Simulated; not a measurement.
# CH3Cl (triplet): trial inputs and their diagnosis at distance Cl1–H2 along a hydrogen transfer = 1.720 Å

2 inputs are run for CH3Cl (triplet) as typed; the log has to tell whether the result can be used and what must change.

Computed with an electronic-structure code, Gaussian basis. Level: the settings change from run to run.

## Step 1: The geometry

The geometry derives from fragments relaxed apart (PBE0/def2-TZVP) and kept rigid, so it is no stationary point. A hydrogen atom is moved between rigid fragments.

5 atoms, charge 0, spin multiplicity 3.

Atoms are counted from 1 here; the program's logs count them from 0.

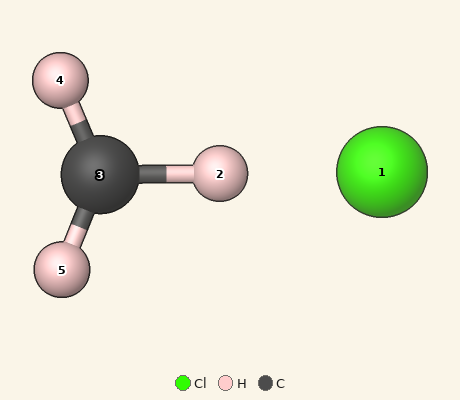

The geometry (chlorine green, hydrogen pink, carbon dark grey); atoms are numbered from 1 in the order of the file.

## Step 2: Attempt 1

in.yaml

```yaml
crystal:
  periodic: [false, false, false]
  atoms:
    - {symbol: Cl, position_ang: [-0.880744, 0.000000, 0.000000]}
    - {symbol: H, position_ang: [0.839256, 0.000000, 0.000000]}
    - {symbol: C, position_ang: [2.106256, 0.000000, 0.000000]}
    - {symbol: H, position_ang: [2.520724, 0.000000, 0.996161]}
    - {symbol: H, position_ang: [2.520724, 0.000000, -0.996161]}
basis:
  gaussian: {orbitals: STO-3G}
magnetization: {spin_polarized: false, initial_magnetization: 2}
correlation: {active_space: {window: {electrons: 4, orbitals: 4}, states: [{multiplicity: 3, weights: [1, 1]}], root: 5}}
accuracy: high
```

Command:

```console
> dft run in.yaml --threads 1 --pin off --events-out ev --progress --plain --max-ram 2393MiB
```

The program printed:

```text
Error: the active space averages no state 5, counted from zero
```

Wall time 0.03 s (1 thread of Arm Neoverse V2, shared host).

What is wrong: The run was refused. The root asked for lies beyond the states averaged. Fix: average more states or name a lower root.

## Step 3: Attempt 2

in.yaml

```yaml
crystal:
  periodic: [false, false, false]
  atoms:
    - {symbol: Cl, position_ang: [-0.466090, 0.000000, 0.000000]}
    - {symbol: H, position_ang: [0.444134, 0.000000, 0.000000]}
    - {symbol: C, position_ang: [1.114631, 0.000000, 0.000000]}
    - {symbol: H, position_ang: [1.333967, 0.000000, 0.527168]}
    - {symbol: H, position_ang: [1.333967, 0.000000, -0.527168]}
basis:
  gaussian: {orbitals: def2-mTZVP}
magnetization: {spin_polarized: false, initial_magnetization: 2}
correlation: {method: ccsd, electrons: valence, diis_vectors: 12}
```

Same command.

The program printed (excerpt; [...] marks lines left out):

```text
Functional definition: HF
  name "HF"
  cite "Fock, Z. Phys. 61, 126 (1930) doi:10.1007/BF01340294"
  parent pbe
[...]
470 factors; integrals over basis functions are off by at most 6.1e-4 eV
[...]
mean field -13525.18893213 eV, -497.0415255533 hartree, gradient 3.7e-6 eV, S^2 2.000000; 1 other end points of the search recorded, 0 dependent functions left out
[...]
6 core orbitals not correlated: weight in the atoms' cores, before any rotation towards them, 1.000 or more for the frozen orbitals, at most 0.000 for the correlated occupied ones
reference -13525.18893213 eV, -497.0415255533 hartree; 8, 6 occupied and 36, 38 virtual orbitals, 470 factors
second order -7.25336726 eV of doubles, -0.13959301 eV of singles
cycle   1  -7.83453899 eV  change   -4.4e-1 eV  update   6.0e-2
[...]
cycle  11  -8.04588994 eV  change    1.1e-6 eV  update   8.6e-6
Total energy: -13533.23482207 eV, -497.3372065549 hartree
```

Run time: 1.6 s. Hardware: 1 thread of Arm Neoverse V2, shared host.

What is wrong: The run converged, which proves nothing about the input. The coordinates are scaled by the bohr-ångström factor. The shortest distance is 0.57 Å, against 1.08 Å in the geometry of step 1. Its energy belongs to another geometry. Cure: restore the coordinates in ångström.

## Step 4: Summary

```csv
attempt,level,ended,cause,time
1,"CASSCF(4,4)/STO-3G",refused,the root asked for lies beyond the states averaged,0.03 s
2,CCSD on ROHF/def2-mTZVP,converged,the coordinates are scaled by the bohr-ångström factor,1.6 s
```

1 refused, 1 converged. The input that converges on a wrong geometry or spin is the dangerous one: no error points at it, so geometry and ⟨S²⟩ have to be checked.
